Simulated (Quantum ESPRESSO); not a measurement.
# C (Diamond): potentials for phonons

Wanted: the same phonon run on C (Diamond) at several levels.

Method: DFT LDA, scalar-relativistic, plane waves, PseudoDojo norm-conserving pseudopotentials, in Quantum ESPRESSO 7.5.

**What experiment says.**

For C, diamond (bulk crystal), “Fermi level pinning by defects can explain the large reported carbon 1s binding energy variations in diamond” (2019, arxiv:1902.02958) quotes earlier work: lattice constant a (cubic lattice constant, experimental literature value) 3.5669 Å [literature value used as input for the calculation cells; temperature not stated].

For C, diamond (mosaic (100) single crystal grown by microwave plasma CVD with nitrogen addition, plasma-assisted polished area), “Damage-free highly efficient plasma-assisted polishing of a 20-mm square large mosaic single crystal diamond substrate” (2020, pmc:7655941) gives, by confocal micro-Raman, 532 nm excitation: Raman mode (first-order diamond Raman line (zone-centre optical phonon), average …) 1332.9 cm⁻¹ [average over several points on polished mosaic CVD crystal; slightly shifted and …].

## 1. The structure

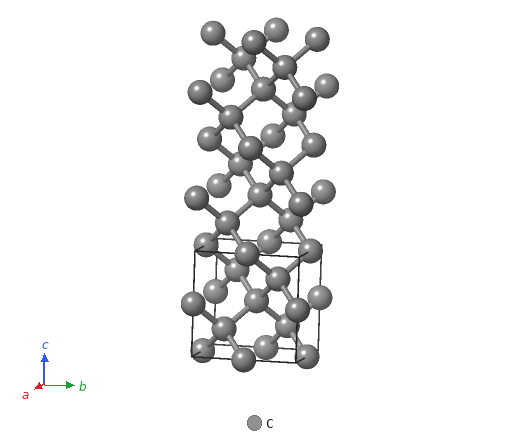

The starting structure, seen slightly off an axis (carbon grey). 1×1×3 cells are drawn. This picture shows the conventional cell, with its axes. Some periodic images of atoms are drawn too.

## 2. A probe with smearing

A cheap run with smearing and empty bands tells whether the crystal has a gap, which decides between fixed occupations and smearing later on.

The input, probe.in:

```
&control
   calculation = 'scf'
   prefix = 'x'
   outdir = './tmp'
   pseudo_dir = './pseudo'
   tprnfor = .true.
   tstress = .true.
   verbosity = 'high'
/
&system
   ibrav = 0
   nat = 2
   ntyp = 1
   ecutwfc = 82.0
   occupations = 'smearing'
   smearing = 'gaussian'
   degauss = 0.01
/
&electrons
   conv_thr = 1.0d-07
   mixing_beta = 0.7
   electron_maxstep = 100
/
ATOMIC_SPECIES
 C      12.0110  C.upf
CELL_PARAMETERS angstrom
     0.000000000    1.783370000    1.783370000
     1.783370000    0.000000000    1.783370000
     1.783370000    1.783370000    0.000000000
ATOMIC_POSITIONS crystal
 C      0.000000000   0.000000000   0.000000000
 C      0.250000000   0.250000000   0.250000000
K_POINTS automatic
 8 8 8 0 0 0
```

Command:

```sh
OMP_NUM_THREADS=1 mpirun -n 4 pw.x -nk 4 -in probe.in > probe.out
```

Output:

```text
[banners, grids, parts of the stress and lines that vanish by symmetry left out]
Program PWSCF v.7.5
     Message from routine setup:
     using ibrav=0 with symmetry is DISCOURAGED, use correct ibrav instead
[...]
kinetic-energy cutoff     =      82.0000  Ry
     charge density cutoff     =     328.0000  Ry
     scf convergence threshold =      1.0E-07
[...]
Exchange-correlation= SLA  PW   NOGX NOGC
                           (   1   4   0   0   0   0   0)
[...]
48 Sym. Ops., with inversion, found (24 have fractional translation)
[...]
(     0          1          0      )
                  (     0          0          1      )
[...]
( -0.0000000  1.0000000  0.0000000 )
                  ( -0.0000000  0.0000000  1.0000000 )
[...]
(     1          0         -1      )
[...]
(    -1          1          0      )       ( -0.2500000 )
                  (     0          1         -1      )       ( -0.2500000 )
[...]
( -1.0000000  0.0000000 -0.0000000 )       ( -0.3535534 )
                  ( -0.0000000  1.0000000 -0.0000000 )       ( -0.3535534 )
[...]
number of k points=    29  Gaussian smearing, width (Ry)=  0.0100
[...]
End of self-consistent calculation
[...]
the Fermi energy is    15.8432 ev
!    total energy              =     -24.12848676 Ry
[...]
convergence has been achieved in   5 iterations
[...]
atom    1 type  1   force =     0.00000000    0.00000000   -0.00000000
     atom    2 type  1   force =    -0.00000000   -0.00000000    0.00000000
[...]
Total force =     0.000000     Total SCF correction =     0.000000
[...]
total   stress  (Ry/bohr**3)                   (kbar)     P=     -111.84
[...]
XML data file, charge density, pseudopotentials, collected wavefunctions

   JOB DONE.
```

Wall time 1.4 s (4 MPI ranks of Intel Xeon 6975P-C (Granite Rapids), shared host); 4.8 s of CPU time.

Numbers from this step:

| Quantity | Value |
| --- | --- |
| volume per atom | 5.672 Å³ |
| pressure | -11.18 GPa |
| gap on the k-mesh | 4.141 eV |

A gap of 4.1 eV opens on this mesh, so the crystal is taken as an insulator; the start stands at -11 GPa.

## 3. Relaxing the cell and atoms

The relaxation runs at a cutoff a fifth above that of the response, since stress converges more slowly with the basis than frequencies do. Forces and stress are brought to rest with tight thresholds.

The input, relax.in:

```
&control
   calculation = 'vc-relax'
   prefix = 'x'
   outdir = './tmp'
   pseudo_dir = './pseudo'
   tprnfor = .true.
   tstress = .true.
   forc_conv_thr = 2.0d-05
   etot_conv_thr = 1.0d-07
   nstep = 40
/
&system
   ibrav = 0
   nat = 2
   ntyp = 1
   ecutwfc = 98
   occupations = 'fixed'
   nbnd = 6
/
&electrons
   conv_thr = 1.0d-11
   mixing_beta = 0.7
   electron_maxstep = 100
/
&ions
/
&cell
   press_conv_thr = 0.2
/
ATOMIC_SPECIES
 C      12.0110  C.upf
CELL_PARAMETERS angstrom
     0.000000000    1.783370000    1.783370000
     1.783370000    0.000000000    1.783370000
     1.783370000    1.783370000    0.000000000
ATOMIC_POSITIONS crystal
 C      0.000000000   0.000000000   0.000000000
 C      0.250000000   0.250000000   0.250000000
K_POINTS automatic
 10 10 10 0 0 0
```

Command:

```sh
OMP_NUM_THREADS=1 mpirun -n 4 pw.x -nk 4 -in relax.in > relax.out
```

Output:

```text
[banners, grids, parts of the stress and lines that vanish by symmetry left out]
[banner, memory and clock lines left out]
Program PWSCF v.7.5

[...]
kinetic-energy cutoff     =      98.0000  Ry
     charge density cutoff     =     392.0000  Ry
     scf convergence threshold =      1.0E-11
[...]
energy convergence thresh.=      1.0E-07
     force convergence thresh. =      2.0E-05
     press convergence thresh. =      2.0E-01
     Exchange-correlation= SLA  PW   NOGX NOGC
                           (   1   4   0   0   0   0   0)
[...]
48 Sym. Ops., with inversion, found (24 have fractional translation)
[...]
number of k points=    47
[...]
End of self-consistent calculation
[...]
highest occupied, lowest unoccupied level (ev):    13.1281   17.3062
!    total energy              =     -24.12861395 Ry
[...]
convergence has been achieved in   9 iterations
[...]
atom    1 type  1   force =    -0.00000000    0.00000000   -0.00000000
     atom    2 type  1   force =     0.00000000   -0.00000000   -0.00000000
     Total force =     0.000000     Total SCF correction =     0.000000
[...]
total   stress  (Ry/bohr**3)                   (kbar)     P=     -109.82
[...]
number of bfgs steps    =   0
[...]
CELL_PARAMETERS (angstrom)
[...]
ATOMIC_POSITIONS (crystal)
C                0.0000000000       -0.0000000000        0.0000000000
C                0.2500000000        0.2500000000        0.2500000000
[...]
New effective cutoffs (rho, wfc):  406.97  101.75
[...]
End of self-consistent calculation
[...]
highest occupied, lowest unoccupied level (ev):    14.1714   18.4894
!    total energy              =     -24.12810902 Ry
[...]
convergence has been achieved in   5 iterations
[...]
atom    1 type  1   force =     0.00000000    0.00000000   -0.00000000
     atom    2 type  1   force =    -0.00000000   -0.00000000    0.00000000
     Total force =     0.000000     Total SCF correction =     0.000000
[...]
total   stress  (Ry/bohr**3)                   (kbar)     P=      156.76
[...]
number of bfgs steps    =   1
[...]
CELL_PARAMETERS (angstrom)
[...]
ATOMIC_POSITIONS (crystal)
C                0.0000000000       -0.0000000000        0.0000000000
C                0.2500000000        0.2500000000        0.2500000000
[...]
New effective cutoffs (rho, wfc):  398.31   99.59
[...]
End of self-consistent calculation
[...]
highest occupied, lowest unoccupied level (ev):    13.5705   17.8082
!    total energy              =     -24.12932457 Ry
[...]
convergence has been achieved in   5 iterations
[...]
atom    1 type  1   force =     0.00000000    0.00000000    0.00000000
     atom    2 type  1   force =    -0.00000000    0.00000000    0.00000000
     Total force =     0.000000     Total SCF correction =     0.000000
[...]
total   stress  (Ry/bohr**3)                   (kbar)     P=       -1.99
[...]
number of bfgs steps    =   1
[...]
CELL_PARAMETERS (angstrom)
[...]
ATOMIC_POSITIONS (crystal)
[...]
New effective cutoffs (rho, wfc):  398.43   99.62
[...]
End of self-consistent calculation
[...]
highest occupied, lowest unoccupied level (ev):    13.5786   17.8175
!    total energy              =     -24.12932478 Ry
[...]
convergence has been achieved in   5 iterations
[...]
atom    1 type  1   force =     0.00000000   -0.00000000   -0.00000000
     atom    2 type  1   force =    -0.00000000    0.00000000    0.00000000
     Total force =     0.000000     Total SCF correction =     0.000000
[...]
total   stress  (Ry/bohr**3)                   (kbar)     P=        0.07
[...]
number of bfgs steps    =   2
[...]
small trust_radius: resetting bfgs history
[...]
CELL_PARAMETERS (angstrom)
[...]
ATOMIC_POSITIONS (crystal)
[...]
New effective cutoffs (rho, wfc):  398.42   99.61
[...]
End of self-consistent calculation
[...]
highest occupied, lowest unoccupied level (ev):    13.5780   17.8167
!    total energy              =     -24.12932478 Ry
[...]
convergence has been achieved in   3 iterations
[...]
atom    1 type  1   force =     0.00000000    0.00000000    0.00000000
     atom    2 type  1   force =     0.00000000    0.00000000    0.00000000
     Total force =     0.000000     Total SCF correction =     0.000000
[...]
total   stress  (Ry/bohr**3)                   (kbar)     P=       -0.10
[...]
bfgs converged in   5 scf cycles and   3 bfgs steps
[...]
End of BFGS Geometry Optimization
     Final enthalpy           =     -24.1293247808 Ry
     File ./tmp/x.bfgs deleted, as requested
[...]
CELL_PARAMETERS (angstrom)
[...]
ATOMIC_POSITIONS (crystal)
C               -0.0000000000        0.0000000000       -0.0000000000
C                0.2500000000        0.2500000000        0.2500000000
[...]
Final scf calculation at the relaxed structure.
[...]
kinetic-energy cutoff     =      98.0000  Ry
     charge density cutoff     =     392.0000  Ry
     scf convergence threshold =      1.0E-13
[...]
press convergence thresh. =      2.0E-01
     Exchange-correlation= SLA  PW   NOGX NOGC
                           (   1   4   0   0   0   0   0)
[...]
48 Sym. Ops., with inversion, found (24 have fractional translation)
[...]
number of k points=    47
[...]
c_bands:  1 eigenvalues not converged
     c_bands:  1 eigenvalues not converged
     c_bands:  1 eigenvalues not converged
[...]
End of self-consistent calculation
[...]
highest occupied, lowest unoccupied level (ev):    13.5780   17.8167
!    total energy              =     -24.12932441 Ry
[...]
convergence has been achieved in   9 iterations
[...]
atom    1 type  1   force =    -0.00000000    0.00000000    0.00000000
     atom    2 type  1   force =    -0.00000000    0.00000000    0.00000000
     Total force =     0.000000     Total SCF correction =     0.000000
[...]
total   stress  (Ry/bohr**3)                   (kbar)     P=       -0.07
[...]
XML data file, charge density, pseudopotentials, collected wavefunctions
```

The job ended after 4.5 s (4 MPI ranks).

Relaxation path:

```csv
step,energy less that of the first step (eV),largest force (eV/Å),pressure (GPa),volume (Å³)
1,0.0000,0.0000,-10.98,11.34
2,0.0069,0.0000,15.68,10.72
3,-0.0097,0.0000,-0.20,11.07
4,-0.0097,0.0000,0.01,11.07
5,-0.0097,0.0000,-0.01,11.07
6,-0.0097,0.0000,-0.01,11.07
```

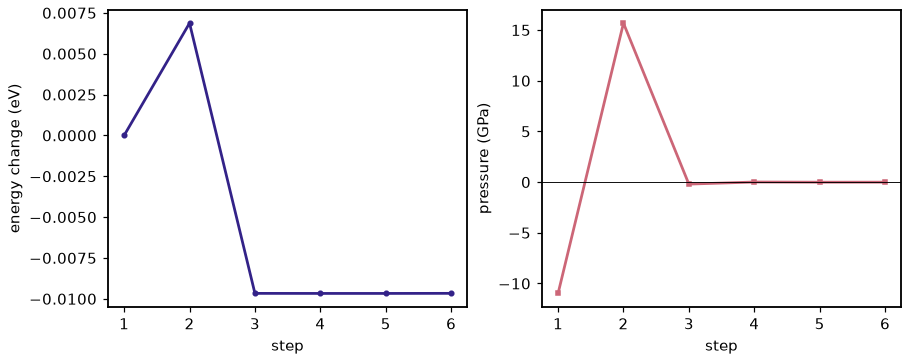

Energy and pressure along the relaxation.

```csv
"conventional cell, symmetrised",before,after,change
a (Å),3.567,3.538,-0.8 %
b (Å),3.567,3.538,-0.8 %
c (Å),3.567,3.538,-0.8 %
volume (Å³/atom),5.67,5.53,-2.4 %
```

The relaxed structure:

```cif
data_structure
_symmetry_space_group_name_H-M 'P 1'
_symmetry_Int_Tables_number 1
_cell_length_a 2.5014
_cell_length_b 2.5014
_cell_length_c 2.5014
_cell_angle_alpha 60.000
_cell_angle_beta 60.000
_cell_angle_gamma 60.000
_cell_volume 11.07
loop_
_atom_site_label
_atom_site_type_symbol
_atom_site_fract_x
_atom_site_fract_y
_atom_site_fract_z
_atom_site_occupancy
C1 C 0.00000 0.00000 0.00000 1
C2 C 0.25000 0.25000 0.25000 1
```

The last row of the table of steps is pw.x's closing run on a basis chosen anew for the final cell, so its energy can jump.

This step gave:

```
volume per atom   : 5.534 Å³
pressure          : -0.007000 GPa
gap on the k-mesh : 4.239 eV
```

The volume changes by -2.4 % from the cell with which this run began.

## 4. Self-consistent run for the response

Perturbation theory inherits every error of the wavefunctions, so the threshold is set near the limit of the arithmetic. With a gap, occupations are fixed, which also allows the response to an electric field.

The input, scf.in:

```
&control
   calculation = 'scf'
   prefix = 'x'
   outdir = './tmp'
   pseudo_dir = './pseudo'
   tprnfor = .true.
   tstress = .true.
/
&system
   ibrav = 0
   nat = 2
   ntyp = 1
   ecutwfc = 82.0
   occupations = 'fixed'
   nbnd = 6
/
&electrons
   conv_thr = 1.0d-12
   mixing_beta = 0.7
   electron_maxstep = 100
/
ATOMIC_SPECIES
 C      12.0110  C.upf
CELL_PARAMETERS angstrom
     0.000000000    1.768755642    1.768755642
     1.768755642    0.000000000    1.768755642
     1.768755642    1.768755642    0.000000000
ATOMIC_POSITIONS crystal
 C      0.000000000   0.000000000   0.000000000
 C      0.250000000   0.250000000   0.250000000
K_POINTS automatic
 10 10 10 0 0 0
```

Command:

```sh
OMP_NUM_THREADS=1 mpirun -n 4 pw.x -nk 4 -in scf.in > scf.out
```

Output:

```text
[banners, grids, parts of the stress and lines that vanish by symmetry left out]
[banner, memory and clock lines left out]
Program PWSCF v.7.5

[...]
kinetic-energy cutoff     =      82.0000  Ry
     charge density cutoff     =     328.0000  Ry
     scf convergence threshold =      1.0E-12
[...]
Exchange-correlation= SLA  PW   NOGX NOGC
                           (   1   4   0   0   0   0   0)
[...]
48 Sym. Ops., with inversion, found (24 have fractional translation)
[...]
number of k points=    47
[...]
End of self-consistent calculation
[...]
highest occupied, lowest unoccupied level (ev):    13.5780   17.8168
!    total energy              =     -24.12925080 Ry
[...]
convergence has been achieved in  11 iterations
[...]
atom    1 type  1   force =     0.00000000   -0.00000000   -0.00000000
     atom    2 type  1   force =    -0.00000000    0.00000000    0.00000000
     Total force =     0.000000     Total SCF correction =     0.000000
[...]
total   stress  (Ry/bohr**3)                   (kbar)     P=       -2.41
[...]
XML data file, charge density, pseudopotentials, collected wavefunctions
```

The job ended after 1.9 s (4 MPI ranks; 6.8 s of CPU time).

This step gave:

```yaml
pressure: -0.2410 GPa
```

The cell stands at -0.24 GPa, close enough for stiff modes, while soft ones can move.

(Part 1 of 3 ends here.)

[Host names and launcher messages were left out of these logs when they were recorded.]

[Logs are printed without paths, hosts, clocks, repeated set-up lines and the standing remarks that a program may print on its own settings, such as how far it seeks lower states.]

[Hosts, paths, dates, database ids (printed as entryN), source tags and the programs' standing remarks are cut or masked in the printed files.]
